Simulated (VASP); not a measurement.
# CaF2 (Fluorite): F into a neighbouring F vacancy, part 3 of 6

How hard is this move in CaF2 (Fluorite): F into a neighbouring F vacancy? Both ends are relaxed first, then a band of images between them. The start is a cell from a database of measured crystal structures.

VASP 6.6.1; PBEsol; plane waves and PAW (Ca_pv, F).

So far. Step 2 (Relax the host): The run ended after 3 ionic steps, 0.007 eV below its first step, once forces and stress met EDIFFG = -0.02.

**3. Relax the start (continued)**

Step by step:

| step | energy less that of the first step (eV) | largest force (eV/Å) |
| --- | --- | --- |
| 1 | 0.0000 | 1.9026 |
| 2 | -0.6683 | 0.8948 |
| 3 | -0.8975 | 0.5054 |
| 4 | -1.0284 | 0.3805 |
| 5 | -1.1422 | 0.4094 |
| 6 | -1.1989 | 0.2658 |
| 7 | -1.2068 | 0.2206 |
| 8 | -1.2297 | 0.1493 |
| 9 | -1.2374 | 0.1443 |
| 10 | -1.2437 | 0.1028 |
| 11 | -1.2447 | 0.0828 |
| 12 | -1.2476 | 0.0304 |

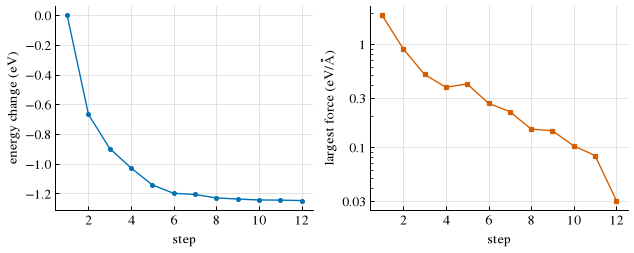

Energy and largest force along the relaxation.

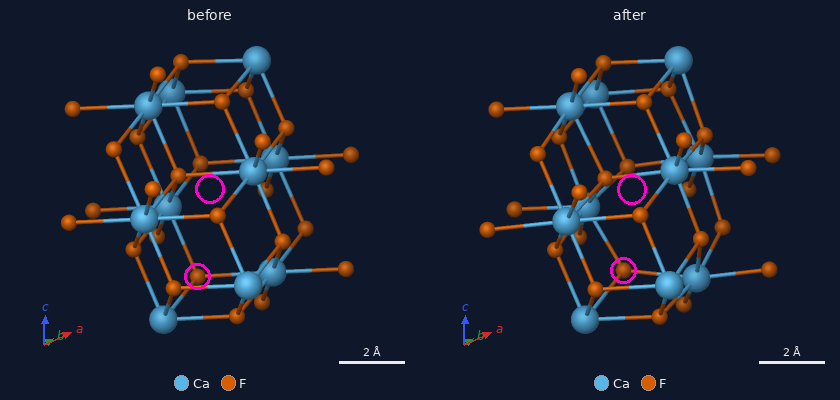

Before and after: the atoms that start within 5 Å of the centre. F27, which moves most, is ringed if it is among them. A ring with no atom in it marks the empty centre.

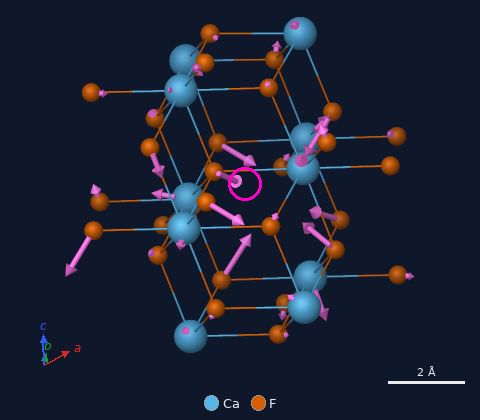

Displacements in the relaxation near the centre, exaggerated; the longest in the cell stands for 0.25 Å. A ring marks the centre wherever it is empty.

The atoms that moved most (Å):

| atom | dx | dy | dz | length |
| --- | --- | --- | --- | --- |
| F27 | -0.004 | 0.246 | -0.012 | 0.247 |
| F28 | -0.234 | 0.036 | 0.021 | 0.238 |
| F30 | 0.237 | -0.011 | -0.004 | 0.238 |
| F31 | -0.013 | -0.234 | 0.000 | 0.234 |
| F25 | 0.018 | -0.013 | 0.221 | 0.223 |
| F33 | -0.003 | -0.007 | -0.209 | 0.209 |
| Ca10 | -0.092 | -0.106 | 0.101 | 0.173 |
| F22 | -0.058 | -0.083 | 0.096 | 0.140 |

Final coordinates:

```xyz
35
Lattice="0.0000 5.4137 5.4137 5.4137 0.0000 5.4137 8.1206 8.1206 0.0000" Properties=species:S:1:pos:R:3 pbc="T T T"
Ca    0.0154    0.0151    0.0052
Ca    2.6757    2.6764    0.0325
Ca    5.4176    5.4169    0.0075
Ca    2.7043    0.0112    2.6832
Ca    5.4880    2.6509    2.6297
Ca    8.0871    5.4107    2.7207
Ca    0.0096    2.7037    2.6820
Ca    2.6528    5.4869    2.6302
Ca    5.4105    8.0864    2.7209
Ca    2.6060    2.6054    5.5189
Ca    5.4857    5.4854    5.4732
Ca    8.1424    8.1415    5.3701
F     6.7860    6.7848    4.0612
F     9.4595    9.4595    4.0506
F     6.7694    4.0792    6.7608
F     9.4722    6.7749    6.7440
F    12.1771    9.4448    6.7843
F     4.0794    6.7695    6.7612
F     6.7760    9.4706    6.7449
F     9.4442   12.1761    6.7852
F     6.7720    6.7728    9.4515
F     9.3934    9.3946    9.5609
F    12.2747   12.2747    9.3825
F     1.3551    1.3551    1.3476
F     4.0625    4.0626    1.5799
F     6.7617    6.7618    1.3247
F     4.0544    1.5907    4.0636
F     6.5367    4.0641    4.0579
F     9.5158    6.7401    4.0472
F     1.5909    4.0579    4.0659
F     4.0649    6.5388    4.0583
F     6.7391    9.5143    4.0466
F     4.0545    4.0544    6.5296
F     6.7956    6.7964    6.7338
F     9.4457    9.4445    6.8278
```

A gap read on the k-mesh alone can miss the band edges.

Numbers from this step:

- electronic cycles: 131
- electrons: 256
- free energy (TOTEN): -212.4023 eV
- Fermi energy: -0.6041 eV
- gap on the k-mesh: 6.786 eV
- least direct gap on the k-mesh: 6.786 eV

The run ended after 12 ionic steps, 1.248 eV below its first step, once the forces on the free atoms met EDIFFG = -0.05.

**4. Relax the end**

The end state is relaxed in the same way, so that both ends share their errors.

This cell carries charge +1, set by NELECT and balanced by a uniform background.

INCAR

```
SYSTEM = Ca12F23
PREC = Normal
ENCUT = 400
EDIFF = 1E-05
NELM = 120
ISMEAR = 0
SIGMA = 0.05
LREAL = Auto
ALGO = Fast
GGA = PS
NELECT = 256
LORBIT = 11
LWAVE = .FALSE.
LCHARG = .FALSE.
NCORE = 6
IBRION = 2
NSW = 60
ISIF = 2
EDIFFG = -0.05
POTIM = 0.4
MAXMIX = 40
ISYM = 0
```

POSCAR

```
Ca12F23
1.0
    0.0000000000      5.4137210120      5.4137210120
    5.4137210120      0.0000000000      5.4137210120
    8.1205815180      8.1205815180      0.0000000000
Ca F
12 23
Direct
   -0.0051221135     -0.0004722591      0.0012579482
   -0.0047162409      0.0021724639      0.3362033948
    0.0009540090      0.0021940744      0.6655592380
   -0.0013572150      0.4987173312      0.0009386735
   -0.0015470789      0.5040070854      0.3318184319
   -0.0101868064      0.5010757745      0.6697027556
    0.5017180313     -0.0054157647      0.0051298068
    0.5018452061     -0.0049510979      0.3335537544
    0.5012743732      0.0006910110      0.6649597138
    0.5009358664      0.4984119639      0.0000604806
    0.4992139329      0.4972749898      0.3330696851
    0.4958932579      0.5000692441      0.6666365496
    0.3721109556      0.3776899133      0.5851283767
    0.3728555807      0.3763001373      0.9170597602
    0.3725949451      0.8731222456      0.2522989256
    0.3704193124      0.8756791975      0.5849329559
    0.3789478022      0.8770639603      0.9130729331
    0.8735181864      0.3685840134      0.2513821231
    0.8762273814      0.3728983094      0.5847306012
    0.8778834470      0.3747031354      0.9153145522
    0.8778039564      0.8729687745      0.2529886578
    0.8757276555      0.8740045120      0.5825379583
    0.8750650213      0.8755776639      0.9165493643
    0.1285571463      0.1193195848      0.0830051772
    0.3807783470      0.3740882725      0.2477184718
    0.1226650272      0.1238910558      0.7519535642
    0.1192172798      0.6265738049      0.0893564495
    0.1237289445      0.6205273863      0.4177282563
    0.1261056511      0.6284245809      0.7481322621
    0.6182916057      0.1318624569      0.0811280314
    0.6303479139      0.1202731225      0.4158342936
    0.6253969544      0.1313578459      0.7471120917
    0.6199904524      0.6313868447      0.0840506307
    0.6238623269      0.6214620093      0.4173670656
    0.6192139448      0.6296922278      0.7514703994
```

KPOINTS

```
Automatic mesh
0
Gamma
2 2 1
0 0 0
```

PAW data sets: Ca_pv and F (PBE family, release 64).

Command:

```
$ mpirun -np 6 vasp_std
```

The log of the run:

```text
[banner, memory and clock lines left out]
running    6 mpi-ranks, on    1 nodes
 distrk:  each k-point on    6 cores,    1 groups
 distr:  one band on    6 cores,    1 groups

 POSCAR found type information on POSCAR CaF
 POSCAR found :  2 types and      35 ions
 [... a notice as in an earlier step ...]

 [... a notice as in an earlier step ...]

 LDA part: xc-table for (Slater+PW92), standard interpolation
 [... a notice as in an earlier step ...]

 POSCAR, INCAR and KPOINTS ok, starting setup
 FFT: planning ... GRIDC
 FFT: planning ... GRID_SOFT
 FFT: planning ... GRID
 WAVECAR not read
 entering main loop
       N       E                     dE             d eps       ncg     rms          rms(c)
DAV:   1     0.537739612336E+04    0.53774E+04   -0.63341E+04  1280   0.231E+03
DAV:   2     0.210332145694E+04   -0.32741E+04   -0.31265E+04  1224   0.736E+02
DAV:   3     0.392114255173E+03   -0.17112E+04   -0.16609E+04  1608   0.363E+02
DAV:   4    -0.182709138615E+03   -0.57482E+03   -0.55949E+03  1842   0.206E+02
DAV:   5    -0.222342175077E+03   -0.39633E+02   -0.39502E+02  1872   0.629E+01BRMIX: very serious problems
 the old and the new charge density differ
 old charge density:   257.00000 new  256.00001
    0.197E+01
RMM:   6    -0.211114668992E+03    0.11228E+02   -0.46219E+01  1868   0.193E+01    0.780E+00
RMM:   7    -0.211029879462E+03    0.84790E-01   -0.60109E+00  1906   0.647E+00    0.545E+00
RMM:   8    -0.211079586386E+03   -0.49707E-01   -0.16575E+00  1957   0.472E+00    0.163E+00
RMM:   9    -0.211045149105E+03    0.34437E-01   -0.35678E-01  1982   0.165E+00    0.726E-01
RMM:  10    -0.211103160463E+03   -0.58011E-01   -0.52876E-01  1924   0.183E+00    0.113E+00
WARNING in EDDRMM: call to ZHEGV failed, returncode =   6  3    108
RMM:  11    -0.211076873737E+03    0.26287E-01   -0.68681E-02  1892   0.878E-01    0.555E-01
RMM:  12    -0.211074558271E+03    0.23155E-02   -0.55648E-02  1951   0.588E-01    0.982E-02
RMM:  13    -0.211075498183E+03   -0.93991E-03   -0.86967E-03  1985   0.204E-01    0.808E-02
RMM:  14    -0.211075812275E+03   -0.31409E-03   -0.31699E-03  1897   0.115E-01    0.293E-02
RMM:  15    -0.211075999801E+03   -0.18753E-03   -0.16872E-03  1675   0.736E-02    0.237E-02
RMM:  16    -0.211076063522E+03   -0.63721E-04   -0.81767E-04  1537   0.534E-02    0.128E-02
RMM:  17    -0.211076103242E+03   -0.39720E-04   -0.42611E-04  1461   0.383E-02    0.115E-02
RMM:  18    -0.211076121004E+03   -0.17763E-04   -0.22226E-04  1445   0.301E-02    0.856E-03
RMM:  19    -0.211076130196E+03   -0.91918E-05   -0.11536E-04  1341   0.222E-02    0.560E-03
RMM:  20    -0.211076133520E+03   -0.33236E-05   -0.57679E-05  1301   0.188E-02
   1 F= -.21107613E+03 E0= -.21107613E+03  d E =-.211076E+03
 curvature:   0.00 expect dE= 0.000E+00 dE for cont linesearch  0.000E+00
 trial: gam= 0.00000 g(F)=  0.926E+00 g(S)=  0.000E+00 ort = 0.000E+00 (trialstep = 0.100E+01)
 search vector abs. value=  0.926E+00
 bond charge predicted
       N       E                     dE             d eps       ncg     rms          rms(c)
DAV:   1    -0.211042706300E+03    0.33424E-01   -0.11981E+02  1856   0.437E+01    0.218E+00
RMM:   2    -0.211709765157E+03   -0.66706E+00   -0.71265E+00  1838   0.106E+01    0.261E+00
RMM:   3    -0.211790874634E+03   -0.81109E-01   -0.13924E+00  1724   0.386E+00    0.178E+00
RMM:   4    -0.211773626135E+03    0.17248E-01   -0.55995E-01  2011   0.223E+00    0.156E+00
RMM:   5    -0.211787220557E+03   -0.13594E-01   -0.51355E-02  1907   0.752E-01    0.892E-01
RMM:   6    -0.211783814993E+03    0.34056E-02   -0.24661E-01  1902   0.136E+00    0.157E+00
RMM:   7    -0.211777102480E+03    0.67125E-02   -0.16448E-02  1806   0.496E-01    0.830E-01
RMM:   8    -0.211776653170E+03    0.44931E-03   -0.89323E-03  2001   0.262E-01    0.436E-01
RMM:   9    -0.211776616666E+03    0.36504E-04   -0.14119E-03  1891   0.117E-01    0.280E-01
RMM:  10    -0.211775741072E+03    0.87559E-03   -0.48065E-03  1986   0.184E-01    0.113E-01
RMM:  11    -0.211775759220E+03   -0.18148E-04   -0.34415E-04  1764   0.623E-02    0.136E-01
RMM:  12    -0.211775757247E+03    0.19728E-05   -0.19360E-04  1621   0.373E-02    0.814E-02
WARNING in EDDRMM: call to ZHEGV failed, returncode =   8  4    115
RMM:  13    -0.211775748224E+03    0.90232E-05   -0.10450E-04  1560   0.305E-02    0.384E-02
RMM:  14    -0.211775748618E+03   -0.39361E-06   -0.50922E-05  1355   0.223E-02
   2 F= -.21177575E+03 E0= -.21177575E+03  d E =-.699615E+00
[... from here on, the cycles between the ionic steps are left out ...]
   3 F= -.21200797E+03 E0= -.21200797E+03  d E =-.931834E+00
   4 F= -.21214757E+03 E0= -.21214757E+03  d E =-.139602E+00
   5 F= -.21228409E+03 E0= -.21228409E+03  d E =-.276126E+00
[...]
WARNING in EDDRMM: call to ZHEGV failed, returncode =   8  4     79
   6 F= -.21234862E+03 E0= -.21234862E+03  d E =-.645239E-01
[...]
WARNING in EDDRMM: call to ZHEGV failed, returncode =   6  3    127
   7 F= -.21235831E+03 E0= -.21235831E+03  d E =-.742193E-01
   8 F= -.21238515E+03 E0= -.21238515E+03  d E =-.268365E-01
[...]
WARNING in EDDRMM: call to ZHEGV failed, returncode =   8  4     66
[...]
WARNING in EDDRMM: call to ZHEGV failed, returncode =   6  3    107
   9 F= -.21239173E+03 E0= -.21239173E+03  d E =-.334223E-01
[...]
WARNING in EDDRMM: call to ZHEGV failed, returncode =   6  3    114
  10 F= -.21239838E+03 E0= -.21239838E+03  d E =-.664473E-02
[...]
WARNING in EDDRMM: call to ZHEGV failed, returncode =   6  3     69
  11 F= -.21239929E+03 E0= -.21239929E+03  d E =-.755423E-02
 curvature:  -2.28 expect dE=-0.374E-02 dE for cont linesearch -0.175E-04
 trial: gam= 0.32583 g(F)=  0.164E-02 g(S)=  0.000E+00 ort = 0.212E-03 (trialstep = 0.247E+01)
 search vector abs. value=  0.240E-02
 bond charge predicted
       N       E                     dE             d eps       ncg     rms          rms(c)
DAV:   1    -0.212388891508E+03    0.10395E-01   -0.33115E+00  1616   0.633E+00    0.285E-01
RMM:   2    -0.212400285873E+03   -0.11394E-01   -0.11617E-01  1817   0.142E+00    0.174E-01
RMM:   3    -0.212401762962E+03   -0.14771E-02   -0.17347E-02  1831   0.487E-01    0.151E-01
RMM:   4    -0.212402074511E+03   -0.31155E-03   -0.38458E-03  1993   0.199E-01    0.160E-01
RMM:   5    -0.212402068069E+03    0.64420E-05   -0.43492E-04  1863   0.681E-02    0.139E-01
RMM:   6    -0.212402056005E+03    0.12064E-04   -0.39597E-04  1849   0.630E-02    0.119E-01
WARNING in EDDRMM: call to ZHEGV failed, returncode =   6  3    103
RMM:   7    -0.212402016142E+03    0.39862E-04   -0.17953E-04  1718   0.433E-02    0.944E-02
RMM:   8    -0.212401977461E+03    0.38682E-04   -0.85307E-05  1577   0.307E-02    0.538E-02
RMM:   9    -0.212401960732E+03    0.16729E-04   -0.11044E-04  1645   0.335E-02    0.320E-02
RMM:  10    -0.212401963194E+03   -0.24619E-05   -0.32089E-05   903   0.175E-02
  12 F= -.21240196E+03 E0= -.21240196E+03  d E =-.267407E-02
 trial-energy change:   -0.002674  1 .order   -0.002650   -0.004215   -0.001086
 step:   3.3234(harm=  3.3234)  dis= 0.01154  next Energy=  -212.402128 (dE=-0.284E-02)
 reached required accuracy - stopping structural energy minimisation
```

Run time: 5.3 min. Hardware: 6 MPI ranks of AMD EPYC 9R14 (Zen 4), shared host; peak memory 0.85 GiB.

(Part 3 of 6 ends here.)

[Lines on the potential files, build, host, timing and source positions are cut from VASP's logs without a mark.]

[Logs are printed without paths, hosts, clocks, repeated set-up lines and the standing remarks that a program may print on its own settings, such as how far it seeks lower states.]

[Hosts, paths, dates, database ids (printed as entryN), source tags and the programs' standing remarks are cut or masked in the printed files.]

[Runs that stopped without an error message from VASP are left out.]
